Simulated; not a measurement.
# LiY3: structure types compared, part 2 of 2

Which of 3 starting structures gives the lowest energy for LiY3? Each is relaxed alike.

DFT PBE, scalar-relativistic, plane waves, PAW. Earlier steps stand in the parts before.

### 7 The relaxation (candidate B)

Input file input.yaml:

```yaml
crystal:
  lattice:
    - [-2.36719, 2.36719, 5.326643]
    - [2.36719, -2.36719, 5.326643]
    - [2.36719, 2.36719, -5.326643]
  atoms:
    - { symbol: Li, position: [0.0, 0.0, 0.0] }
    - { symbol: "Y", position: [0.75, 0.25, 0.5] }
    - { symbol: "Y", position: [0.25, 0.75, 0.5] }
    - { symbol: "Y", position: [0.5, 0.5, 0.0] }
basis:
  ecutwfc: 420
kpoints:
  mp_grid: { grid: [14, 14, 14] }
hamiltonian:
  xc: pbe
scf:
  occupations: { method: gaussian, width: 0.1 }
output:
  forces: true
  stress: true
  eigenvalues: true
relax:
  adjacent_minimum: "off"
  f_tol: 0.01
  max_steps: 80
  cell: { stress_tol: 0.05 }
```

The run is started by

```console
dft run input.yaml --threads 1 --pin off --max-ram 2560MiB --backend cpu --events-out ev --progress --plain --runs-dir out
```

What it wrote:

```text
Warning: RAYON_NUM_THREADS=1 ignored (pool sized by the plan → 1); use --threads N
Engine: dft, x86_64-unknown-linux-gnu
Pseudopotentials: kind: paw
Pseudopotential: Li, paw, valence charge 3, recommended cutoff 420 eV (normal), Li.paw
Pseudopotential: Y, paw, valence charge 11, recommended cutoff 420 eV (normal), Y.paw
Functional definition: PBE
  parameter kappa = 0.804
  parameter beta = 0.06672455060314922
  exchange = pbe_x(kappa = kappa, mu = beta*pi^2/3)
  correlation = pbe_c(beta = beta)
Crystal: 4 atoms, lattice volume = 119.393 Å³
Basis set: ecut = 420 eV, 2337 PW (Γ), exchange–correlation on 90×90×90 points (8 copies of the dense FFT grid, shifted against one another)
Bands: 22, of which v1, the nominal top of the filled ones, is band 18 counted from 1 (17 counted from 0)
Symmetry: 16 space group operations
Space group: I4/mmm (ITA 139), of the structure as read, at distance tolerance 4.9e-5 Å
k-points: 244 of 2744
Non-local potential: Li, projectors of the file, l = 0: 3, l = 1: 2, l = 2: 1
Non-local potential: Y, projectors of the file, l = 0: 3, l = 1: 2, l = 2: 2, l = 3: 1
PAW form: soft (Blöchl's): semilocal exchange-correlation on the pseudo side does not see the compensation charge
PAW one-centre angular grid: Li, 110 points (default); XC on 64 Gauss nodes
PAW one-centre angular grid: Y, 590 points (default); XC on 64 Gauss nodes
Initial density: superposition of atomic densities (neutral atoms: chi_scale 0, normalization atom), corrected by the library's trained network
Initial wavefunctions: pseudopotential atomic-orbital guess
Functional: x = pbe(κ = 0.804, μ = 0.2195149727645171), c = pbe(β = 0.06672455060314922)
SCF iter   1: F=—  HF=-11749.935546 eV  |F-HF|=—  |Δ(HF+E_count)|=         —  Δρ=3.27e-3  dr2=4.20e-2  ethr=1.77e-3  ⟨swp⟩=4.3  Hψ=22427  notcnv=0
preconditioner: auto → Kerker (q_TF=auto, 2.234 Å⁻¹)  [metal: Δε(μ)=0.002 eV  Ē_g=1.893 eV  σ=0.100 eV  W_gap=0.01  n_scr=30 (ndim 8)  ℏωp=10.7 eV  f_vac=0.000  D(μ)=6.44/eV (n_scr^D=68)]
SCF iter   2: F=—  HF=-11749.929163 eV  |F-HF|=—  |Δ(HF+E_count)|=   6.38e-3  Δρ=1.97e-3  dr2=1.38e-2  ethr=1.17e-4  ⟨swp⟩=1.0  Hψ=7322  notcnv=0
SCF iter   3: F=—  HF=-11749.926623 eV  |F-HF|=—  |Δ(HF+E_count)|=   2.54e-3  Δρ=4.19e-4  dr2=4.61e-4  ethr=3.83e-5  ⟨swp⟩=2.0  Hψ=6574  notcnv=0
SCF iter   4: F=—  HF=-11749.926527 eV  |F-HF|=—  |Δ(HF+E_count)|=   9.59e-5  Δρ=1.37e-4  dr2=3.97e-5  ethr=1.28e-6  ⟨swp⟩=2.0  Hψ=6466  notcnv=0
SCF iter   5: F=—  HF=-11749.926501 eV  |F-HF|=—  |Δ(HF+E_count)|=   2.58e-5  Δρ=3.81e-5  dr2=2.97e-6  ethr=1.10e-7  ⟨swp⟩=2.1  Hψ=6663  notcnv=0
SCF iter   6: F=-11749.926500 eV  HF=-11749.926500 eV  |F-HF|=5.80e-9  |Δ(HF+E_count)|=   5.60e-7  Δρ=7.48e-6  dr2=7.11e-8  ethr=2.78e-10  ⟨swp⟩=4.3  Hψ=23194  notcnv=0
SCF 1 converged in 6 iterations: F = -11749.926500 eV  dr2 = 7.11e-8
relax step   1: F+E_penalty+E_count = -11749.92650043 eV  Δ(F+E_penalty+E_count) = +0.000e0 eV  max|allowed force component| = 4.337e-19 eV/Å  Δτ_max = 0.0000 Å  P = +0.007 GPa  Ω = 119.393 Å³  (6 SCF iters, dr2 threshold 1.00e-7 eV, accepted)
Crystal: 4 atoms, lattice volume = 119.436 Å³
Basis set: ecut = 420 eV, 2361 PW (Γ), exchange–correlation on 90×90×90 points (8 copies of the dense FFT grid, shifted against one another)
Initial density: handed on by an earlier stage of this run
Initial wavefunctions: those handed on with the density
iter 1 solved again at ethr=2.71e-7 eV; its pass at ethr=3.10e-3 eV (dr2=9.76e-5 eV) is discarded
SCF iter   1: F=—  HF=-11749.926703 eV  |F-HF|=—  |Δ(HF+E_count)|=         —  Δρ=1.30e-4  dr2=7.95e-5  ethr=2.71e-7  ⟨swp⟩=2.0  Hψ=30781  notcnv=0
preconditioner: auto → Kerker (q_TF=auto, 2.234 Å⁻¹)  [metal: Δε(μ)=0.003 eV  Ē_g=1.899 eV  σ=0.100 eV  W_gap=0.02  n_scr=30 (ndim 8)  ℏωp=10.7 eV  f_vac=0.000  D(μ)=6.73/eV (n_scr^D=68)]
SCF iter   2: F=—  HF=-11749.926693 eV  |F-HF|=—  |Δ(HF+E_count)|=   1.03e-5  Δρ=7.00e-5  dr2=1.46e-5  ethr=2.21e-7  ⟨swp⟩=2.0  Hψ=6114  notcnv=0
SCF iter   3: F=—  HF=-11749.926676 eV  |F-HF|=—  |Δ(HF+E_count)|=   1.72e-5  Δρ=2.47e-5  dr2=1.35e-6  ethr=4.05e-8  ⟨swp⟩=2.0  Hψ=5957  notcnv=0
SCF iter   4: F=—  HF=-11749.926676 eV  |F-HF|=—  |Δ(HF+E_count)|=   9.22e-8  Δρ=4.91e-6  dr2=4.99e-8  ethr=3.75e-9  ⟨swp⟩=2.0  Hψ=6142  notcnv=0
SCF iter   5: F=-11749.926676 eV  HF=-11749.926676 eV  |F-HF|=1.07e-10  |Δ(HF+E_count)|=   5.26e-9  Δρ=1.06e-6  dr2=1.54e-9  ethr=5.93e-11  ⟨swp⟩=4.0  Hψ=16509  notcnv=0
the search or the solves at the SCF's close seem to have found levels that the self-consistency loop had missed (the run counts 1). By its estimate they hold under 1e-12 electrons; where the run keeps them, the occupations were computed again with them
SCF 2 converged in 5 iterations: F = -11749.926676 eV  dr2 = 1.54e-9
relax step   2: F+E_penalty+E_count = -11749.92667550 eV  Δ(F+E_penalty+E_count) = -1.751e-4 eV  max|allowed force component| = 4.337e-19 eV/Å  Δτ_max = 0.0000 Å  P = -0.005 GPa  Ω = 119.436 Å³  energy of the carried Pulay correction = -7.016e-7 eV  (5 SCF iters, dr2 threshold 2.13e-8 eV, accepted)
Crystal: 4 atoms, lattice volume = 119.257 Å³
Basis set: ecut = 420 eV, 2345 PW (Γ), exchange–correlation on 90×90×90 points (8 copies of the dense FFT grid, shifted against one another)
iter 1 solved again at ethr=1.65e-6 eV; its pass at ethr=3.10e-3 eV (dr2=5.93e-4 eV) is discarded
SCF iter   1: F=—  HF=-11749.926926 eV  |F-HF|=—  |Δ(HF+E_count)|=         —  Δρ=3.24e-4  dr2=4.52e-4  ethr=1.65e-6  ⟨swp⟩=2.0  Hψ=30886  notcnv=0
preconditioner: auto → Kerker (q_TF=auto, 2.235 Å⁻¹)  [metal: Δε(μ)=0.002 eV  Ē_g=1.899 eV  σ=0.100 eV  W_gap=0.01  n_scr=30 (ndim 8)  ℏωp=10.8 eV  f_vac=0.000  D(μ)=6.91/eV (n_scr^D=68)]
SCF iter   2: F=—  HF=-11749.926874 eV  |F-HF|=—  |Δ(HF+E_count)|=   5.19e-5  Δρ=1.76e-4  dr2=8.44e-5  ethr=1.25e-6  ⟨swp⟩=2.0  Hψ=6096  notcnv=0
SCF iter   3: F=—  HF=-11749.926867 eV  |F-HF|=—  |Δ(HF+E_count)|=   7.14e-6  Δρ=6.11e-5  dr2=8.01e-6  ethr=2.34e-7  ⟨swp⟩=2.0  Hψ=5958  notcnv=0
SCF iter   4: F=—  HF=-11749.926845 eV  |F-HF|=—  |Δ(HF+E_count)|=   2.14e-5  Δρ=1.24e-5  dr2=3.18e-7  ethr=2.22e-8  ⟨swp⟩=2.0  Hψ=6151  notcnv=0
SCF iter   5: F=-11749.926845 eV  HF=-11749.926845 eV  |F-HF|=1.01e-9  |Δ(HF+E_count)|=   3.44e-8  Δρ=2.77e-6  dr2=1.07e-8  ethr=3.91e-11  ⟨swp⟩=2.9  Hψ=21492  notcnv=0
SCF 3 converged in 5 iterations: F = -11749.926845 eV  dr2 = 1.07e-8
relax step   3: F+E_penalty+E_count = -11749.92684521 eV  Δ(F+E_penalty+E_count) = -1.697e-4 eV  max|allowed force component| = 1.518e-18 eV/Å  Δτ_max = 0.0000 Å  P = +0.039 GPa  Ω = 119.257 Å³  energy of the carried Pulay correction = +3.087e-6 eV  (5 SCF iters, dr2 threshold 1.41e-8 eV, accepted)
Initial wavefunctions: pseudopotential atomic-orbital guess (no wavefunctions were taken with the density)
iter 1 solved again at ethr=3.63e-8 eV; its pass at ethr=3.10e-3 eV (dr2=1.31e-5 eV) is discarded
SCF iter   1: F=—  HF=-11749.926755 eV  |F-HF|=—  |Δ(HF+E_count)|=         —  Δρ=1.04e-5  dr2=1.30e-8  ethr=3.63e-8  ⟨swp⟩=3.5  Hψ=39232  notcnv=0
preconditioner: auto → Kerker (q_TF=auto, 2.235 Å⁻¹)  [metal: Δε(μ)=0.004 eV  Ē_g=1.899 eV  σ=0.100 eV  W_gap=0.02  n_scr=30 (ndim 8)  ℏωp=10.8 eV  f_vac=0.000  D(μ)=6.89/eV (n_scr^D=68)]
SCF iter   2: F=—  HF=-11749.926842 eV  |F-HF|=—  |Δ(HF+E_count)|=   8.68e-5  Δρ=5.41e-6  dr2=5.90e-9  ethr=3.62e-11  ⟨swp⟩=2.1  Hψ=9863  notcnv=0
SCF iter   3: F=—  HF=-11749.926842 eV  |F-HF|=—  |Δ(HF+E_count)|=   1.50e-7  Δρ=7.69e-7  dr2=3.03e-10  ethr=1.64e-11  ⟨swp⟩=2.1  Hψ=6637  notcnv=0
SCF iter   4: F=-11749.926842 eV  HF=-11749.926842 eV  |F-HF|=1.36e-10  |Δ(HF+E_count)|=   2.49e-9  Δρ=1.87e-7  dr2=2.28e-11  ethr=1.00e-12  ⟨swp⟩=2.6  Hψ=19711  notcnv=0
SCF 4 converged in 4 iterations: F = -11749.926842 eV  dr2 = 2.28e-11
relax step   4: F+E_penalty+E_count = -11749.92684178 eV  Δ(F+E_penalty+E_count) = +3.435e-6 eV  max|allowed force component| = 6.505e-19 eV/Å  Δτ_max = 0.0000 Å  P = +0.039 GPa  Ω = 119.257 Å³  stress off target by 4.01e-2 GPa  SCF on the basis re-selected at this cell (its energy is not comparable with the rows above)  (4 SCF iters)
basis re-selected at this cell: Δ(F+E_penalty+E_count) = +3.435e-6 eV, ΔP = +0.000 GPa vs the last step (what re-selecting the basis moved, of the pressure what is left beyond the Pulay correction that the steps carried, after the strain that the cell walked since its last selection, with what the two solves' SCF thresholds leave and, on support functions, any second-order correction that the steps lacked; it is no measure of the basis error at this ecutwfc). This SCF's stress stands 4.01e-2 GPa from its target on what of the cell is left free (relax.cell.stress_tol is 5.00e-2 GPa) and its largest allowed force component is 6.51e-19 eV/Å (relax.f_tol is 1.00e-2 eV/Å): within both
SCF converged after 4 iterations
Free energy (F): -11749.926842 eV
Harris-Foulkes:  -11749.926842 eV  (|F-HF|=1.36e-10)
Internal energy: -11749.892409 eV  (E = F + TS)
E sigma→0 (E₀):  -11749.909625 eV
Entropy (-TS):   -0.034433 eV (-8.608 meV/atom)
Fermi energy:    7.858691 eV
--- Per-component energies (eV) ---
  E_band       = -486.027104
  E_kinetic    = 935.029414
  E_local      = -2134.143678  (includes V_loc(G=0)·N_el)
  E_nonlocal   = 117.850304
  E_hartree    = 687.981996
  E_xc         = -528.502400
  E_vxc        = -608.097568  (∫ρ·V_xc dr)
  E_paw        = -8497.228670  (= ΣΔE_a)
  E_vpaw       = -172.629534  (= ΣTr[D̂ρ^β])
  E_aug_tail   = 0.000025  (compensation charges beyond the density's cutoff)
  E_ewald      = -2330.879399
  E_smearing   = -0.034433  (= −TS)
  E_closure    = 0.000000  (closes the sum)
  Σ components = -11749.926842   (vs F -11749.926842, Δ=0.00e0)
--- Forces (eV/Å), atoms counted from 1 ---
  atom   1  Li    -0.00000000     0.00000000     0.00000000
  atom   2  Y      0.00000000     0.00000000     0.00000000
  atom   3  Y      0.00000000     0.00000000     0.00000000
  atom   4  Y      0.00000000     0.00000000     0.00000000
  max |Σ_I F_I| component: 8.67e-19 eV/Å
--- Stress (GPa, compression-positive) ---
        0.040074      -0.000000       0.000000
       -0.000000       0.040074       0.000000
       -0.000000      -0.000000       0.037737
  P = ⅓ Tr σ = 0.0393 GPa (0.393 kbar)
--- Band table (eV; the first three rows and the last of 244) ---
  k-point 0: bands = ["-37.8601", "-34.9556", "-34.8356", "-34.7509", "-15.1016", "-15.0596", "-15.0596", "-14.9694", "-14.9694", "-14.7313", "-14.6425", "-14.5793", "-14.5793", "3.4182", "6.5150", "6.6760", "7.6035", "8.0507", "8.0507", "8.3868", "9.0184", "9.0184"]
  k-point 1: bands = ["-37.8601", "-34.9549", "-34.8339", "-34.7532", "-15.1122", "-15.0473", "-15.0351", "-14.9755", "-14.9703", "-14.7283", "-14.6448", "-14.6074", "-14.5773", "3.5063", "6.5866", "6.7467", "7.6263", "7.9386", "8.0147", "8.5110", "8.8662", "8.8694"]
  k-point 2: bands = ["-37.8601", "-34.9531", "-34.8290", "-34.7598", "-15.1337", "-15.0201", "-14.9920", "-14.9729", "-14.9657", "-14.7205", "-14.6851", "-14.6522", "-14.5717", "3.7626", "6.7867", "6.9519", "7.4867", "7.8813", "7.9844", "8.4866", "8.6537", "8.7995"]
  k-point 243: bands = ["-37.8601", "-34.9453", "-34.8462", "-34.7509", "-15.1295", "-15.1295", "-14.8985", "-14.8868", "-14.8868", "-14.8582", "-14.7273", "-14.5902", "-14.5902", "4.6556", "5.3042", "6.1671", "7.3484", "7.6035", "7.6035", "7.8228", "9.1157", "10.1309"]
--- Relaxed structure (3 steps of the walk, 3 accepted, 1 SCFs on fresh bases) ---
  F+E_penalty+E_count = -11749.92684178 eV   max|allowed force component| = 6.505e-19 eV/Å   (the final SCF, on the basis selected at the relaxed cell)
  cell:  # Å, volume = 119.2569 Å³
    - [-2.374107377462591, 2.374107377462591, 5.289598687517765]
    - [2.374107377462591, -2.374107377462591, 5.289598687517765]
    - [2.374107377462591, 2.374107377462591, -5.289598687517765]
  atoms:
    - { symbol: Li, position: [1.167073464108833e-35, -2.3129003519437537e-36, 1.0487726244774062e-35] }
    - { symbol: Y, position: [0.75, 0.24999999999999997, 0.5] }
    - { symbol: Y, position: [0.24999999999999997, 0.75, 0.5] }
    - { symbol: Y, position: [0.49999999999999994, 0.49999999999999994, -1.0469668287520037e-35] }
```

It took 59 s on 1 thread of Intel Xeon 6975P-C (Granite Rapids), shared host; peak memory 0.84 GiB.

Step by step:

```csv
step,energy from step 1 (eV/cell),largest force component (eV/Å),pressure (GPa),volume (Å³)
1,0.0000,0.0000,0.01,119.39
2,-0.0002,0.0000,-0.01,119.44
3,-0.0003,0.0000,0.04,119.26
4,-0.0003,0.0000,0.04,119.26
```

Step 1 is the start. Step 4 repeats the geometry before it on a plane-wave basis chosen anew for that cell, so its energy need not be comparable with the rows above.

Lengths and angles in the start's conventional setting:

|  | before | after | change |
| --- | --- | --- | --- |
| a (Å) | 4.734 | 4.748 | +0.3 % |
| b (Å) | 4.734 | 4.748 | +0.3 % |
| c (Å) | 10.653 | 10.579 | -0.7 % |
| volume (Å³/atom) | 29.85 | 29.81 | -0.1 % |
| shortest distance (Å) | 3.348 | 3.357 | +0.3 % |
| space group (0.01 Å) | I4/mmm | I4/mmm | same |

Forces and stress were held to the start's 16 operations: a distortion of lower symmetry was not tested.

### 8 Candidate C: structure listed in a database for this formula (Pm-3m, No. 221)

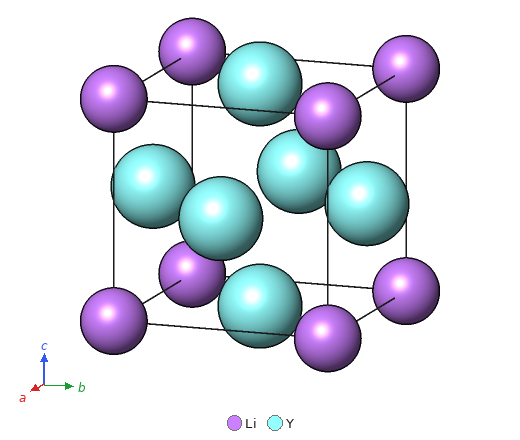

The start of candidate C, seen slightly off an axis (lithium purple, yttrium teal); 1×1×1 cells, with atoms on the faces drawn twice.

```cif
data_structure
_symmetry_space_group_name_H-M 'Pm-3m'
_symmetry_Int_Tables_number 221
_cell_length_a 4.9197
_cell_length_b 4.9197
_cell_length_c 4.9197
_cell_angle_alpha 90.000
_cell_angle_beta 90.000
_cell_angle_gamma 90.000
_cell_volume 119.07
loop_
_atom_site_label
_atom_site_type_symbol
_atom_site_symmetry_multiplicity
_atom_site_Wyckoff_symbol
_atom_site_fract_x
_atom_site_fract_y
_atom_site_fract_z
_atom_site_occupancy
Li1 Li 1 a 0.00000 0.00000 0.00000 1
Y1 Y 3 c 0.50000 0.50000 0.00000 1
```

### 9 Probe: one point at the start (candidate C)

Input file input.yaml:

```yaml
crystal:
  lattice:
    - [4.919707, 0.0, 0.0]
    - [0.0, 4.919707, 0.0]
    - [0.0, 0.0, 4.919707]
  atoms:
    - { symbol: Li, position: [0.0, 0.0, 0.0] }
    - { symbol: "Y", position: [0.5, 0.5, 0.0] }
    - { symbol: "Y", position: [0.5, 0.0, 0.5] }
    - { symbol: "Y", position: [0.0, 0.5, 0.5] }
basis:
  ecutwfc: 420
kpoints:
  mp_grid: { grid: [4, 4, 4] }
hamiltonian:
  xc: pbe
scf:
  occupations: { method: gaussian, width: 0.1 }
  lower_state_search: "off"
output:
  forces: true
  stress: true
  eigenvalues: true
```

The run is started by

```console
dft run input.yaml --threads 1 --pin off --max-ram 2560MiB --backend cpu --events-out ev --progress --plain --runs-dir out
```

What it wrote, cut to the lines that bear on the results:

```text
Warning: RAYON_NUM_THREADS=1 ignored (pool sized by the plan → 1); use --threads N
[...]
Pseudopotentials: kind: paw
Pseudopotential: Li, paw, valence charge 3, recommended cutoff 420 eV (normal), Li.paw
Pseudopotential: Y, paw, valence charge 11, recommended cutoff 420 eV (normal), Y.paw
Functional definition: PBE
[...]
Crystal: 4 atoms, lattice volume = 119.074 Å³
[...]
  atom   1  Li    -0.00000000    -0.00000000     0.00000000
  atom   2  Y     -0.00000000     0.00000000    -0.00000000
  atom   3  Y     -0.00000000    -0.00000000    -0.00000000
  atom   4  Y      0.00000000     0.00000000     0.00000000
[...]
--- Stress (GPa, compression-positive) ---
        0.007092      -0.000000       0.000000
       -0.000000       0.007092       0.000000
        0.000000       0.000000       0.007092
  P = ⅓ Tr σ = 0.0071 GPa (0.071 kbar)
--- Band table (eV; the first three rows and the last of 10) ---
[... band rows left out ...]
[...]
```

Wall time 0.93 s (1 thread of Intel Xeon 6975P-C (Granite Rapids), shared host); peak memory 0.37 GiB.

Read-out: pressure 0.0 GPa, largest force 0.00 eV/Å, gap on this mesh none (metal). The gap decides the next run's mesh: 10×10×10 points.

### 10 Full relaxation (candidate C)

Changes to input.yaml since step 9:

```diff
@@ -13,3 +13,3 @@
 kpoints:
-  mp_grid: { grid: [4, 4, 4] }
+  mp_grid: { grid: [10, 10, 10] }
 hamiltonian:
@@ -18,3 +18,2 @@
   occupations: { method: gaussian, width: 0.1 }
-  lower_state_search: "off"
 output:
@@ -23 +22,6 @@
   eigenvalues: true
+relax:
+  adjacent_minimum: "off"
+  f_tol: 0.01
+  max_steps: 80
+  cell: { stress_tol: 0.05 }
```

The run is started by

```console
dft run input.yaml --threads 1 --pin off --max-ram 2560MiB --backend cpu --events-out ev --progress --plain --runs-dir out
```

What it wrote, cut to the lines that bear on the results:

```text
Warning: RAYON_NUM_THREADS=1 ignored (pool sized by the plan → 1); use --threads N
[...]
Pseudopotentials: kind: paw
Pseudopotential: Li, paw, valence charge 3, recommended cutoff 420 eV (normal), Li.paw
Pseudopotential: Y, paw, valence charge 11, recommended cutoff 420 eV (normal), Y.paw
Functional definition: PBE
[...]
Crystal: 4 atoms, lattice volume = 119.074 Å³
[...]
[... band rows left out ...]
[...]
--- Relaxed structure (1 steps of the walk, 1 accepted, 1 SCFs on fresh bases) ---
  F+E_penalty+E_count = -11749.92265490 eV   max|allowed force component| = 1.660e-29 eV/Å   (the final SCF, on the basis selected at the relaxed cell)
  cell:  # Å, volume = 119.0742 Å³
    - [4.919707, 0.0, 0.0]
    - [0.0, 4.919707, 0.0]
    - [0.0, 0.0, 4.919707]
  atoms:
    - { symbol: Li, position: [0.0, 0.0, 0.0] }
    - { symbol: Y, position: [0.5, 0.5, 0.0] }
    - { symbol: Y, position: [0.5, 0.0, 0.5] }
    - { symbol: Y, position: [0.0, 0.5, 0.5] }
```

Run time: 8.1 s. Hardware: 1 thread of Intel Xeon 6975P-C (Granite Rapids), shared host; peak memory 0.48 GiB.

Step by step:

```
step  E - E(step 1) (eV/cell)  largest force component (eV/Å)  pressure (GPa)  volume (Å³)
   1                   0.0000                          0.0000           -0.01       119.07
   2                   0.0000                          0.0000           -0.01       119.07
```

Step 1 is the start. Step 2 repeats the geometry before it on a plane-wave basis chosen anew for that cell, so its energy need not be comparable with the rows above.

|  | before | after | change |
| --- | --- | --- | --- |
| a (Å) | 4.920 | 4.920 | 0.0 % |
| b (Å) | 4.920 | 4.920 | 0.0 % |
| c (Å) | 4.920 | 4.920 | 0.0 % |
| volume (Å³/atom) | 29.77 | 29.77 | 0.0 % |
| shortest distance (Å) | 3.479 | 3.479 | 0.0 % |
| space group (0.01 Å) | Pm-3m | Pm-3m | same |

Forces and stress were held to the start's 48 operations: a distortion of lower symmetry was not tested.

### 11 Variant: occupations.method tetrahedron, width left out

Changes to input.yaml since step 10:

```diff
@@ -17,11 +17,6 @@
 scf:
-  occupations: { method: gaussian, width: 0.1 }
+  occupations: { method: tetrahedron }
 output:
   forces: true
+  eigenvalues: true
   stress: true
-  eigenvalues: true
-relax:
-  adjacent_minimum: "off"
-  f_tol: 0.01
-  max_steps: 80
-  cell: { stress_tol: 0.05 }
```

The run is started by

```console
dft run input.yaml --threads 1 --pin off --max-ram 2560MiB --backend cpu --events-out ev --progress --plain --runs-dir out
```

What it wrote, cut to the lines that bear on the results:

```text
Warning: output.forces, output.stress, relax.cell or npt_langevin: where a Kohn–Sham band that disperses or a degenerate level is filled in part under the method tetrahedron, the forces or the stress that this run publishes need not agree with its energy (scf.occupations.method in the [...]
Warning: RAYON_NUM_THREADS=1 ignored (pool sized by the plan → 1); use --threads N
[...]
Pseudopotentials: kind: paw
Pseudopotential: Li, paw, valence charge 3, recommended cutoff 420 eV (normal), Li.paw
Pseudopotential: Y, paw, valence charge 11, recommended cutoff 420 eV (normal), Y.paw
[...]
E sigma→0 (E₀):  -11749.901430 eV
Entropy (-TS):   -0.000109 eV (-0.027 meV/atom)
Fermi energy:    7.884344 eV
[...]
--- Forces (eV/Å), atoms counted from 1 ---
  atom   1  Li    -0.00000000     0.00000000     0.00000000
  atom   2  Y      0.00000000    -0.00000000     0.00000000
  atom   3  Y      0.00000000    -0.00000000     0.00000000
  atom   4  Y      0.00000000    -0.00000000     0.00000000
[...]
--- Stress (GPa, compression-positive) ---
       -0.023034       0.000000       0.000000
       -0.000000      -0.023034       0.000000
        0.000000       0.000000      -0.023034
  P = ⅓ Tr σ = -0.0230 GPa (-0.230 kbar)
--- Band table (eV; the first three rows and the last of 56) ---
[... band rows left out ...]
[...]
```

It took 3.5 s on 1 thread of Intel Xeon 6975P-C (Granite Rapids), shared host; peak memory 0.46 GiB.

```csv
run,ending,energy change,pressure (GPa),gap (eV),force (eV/Å),cycles,time
step 10,converged,0,0.0,0.00,0.00,-,8.1 s
variant,converged,+0.1 meV/atom (σ→0),0.0,0.00,0.00,6,3.5 s
```

Changing the smearing hardly moves the energy: +0.1 meV/atom.

### 12 Results

This closing draws on all 2 parts.

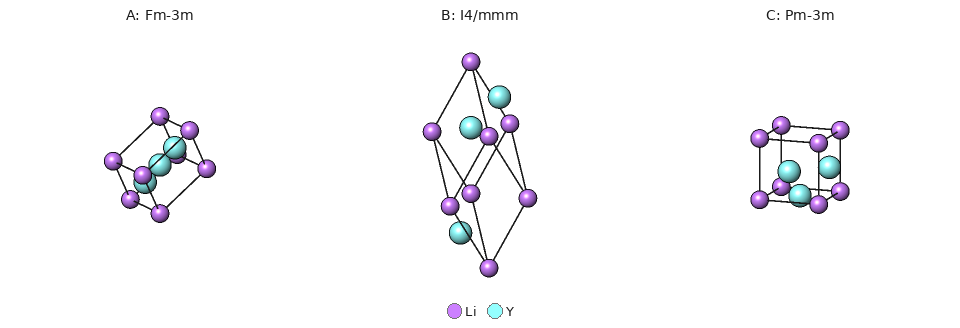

The relaxed structures, one cell each, at one scale.

Formation energies count from the elements, computed with the same settings in runs not shown here.

```
candidate                                                              start  space group at the end  atoms  volume (Å³/atom)  energy above the lowest (meV/atom)  gap on the mesh (eV)  formation energy (eV/atom)
        A   structure listed in a database for this formula (Fm-3m, No. 225)                   Fm-3m      4             29.66                                 0.0                  0.00                      +0.192
        B  structure listed in a database for this formula (I4/mmm, No. 139)                  I4/mmm      4             29.81                                 4.5                  0.00                      +0.196
        C   structure listed in a database for this formula (Pm-3m, No. 221)                   Pm-3m      4             29.77                                 6.4                  0.00                      +0.198
```

A (Fm-3m) is lowest, 5 meV/atom under B. The ranking holds among these candidates alone. The lowest formation energy here, +0.19 eV/atom, is positive, so the elements lie lower than the structures tried; another structure of the compound can lie lower.
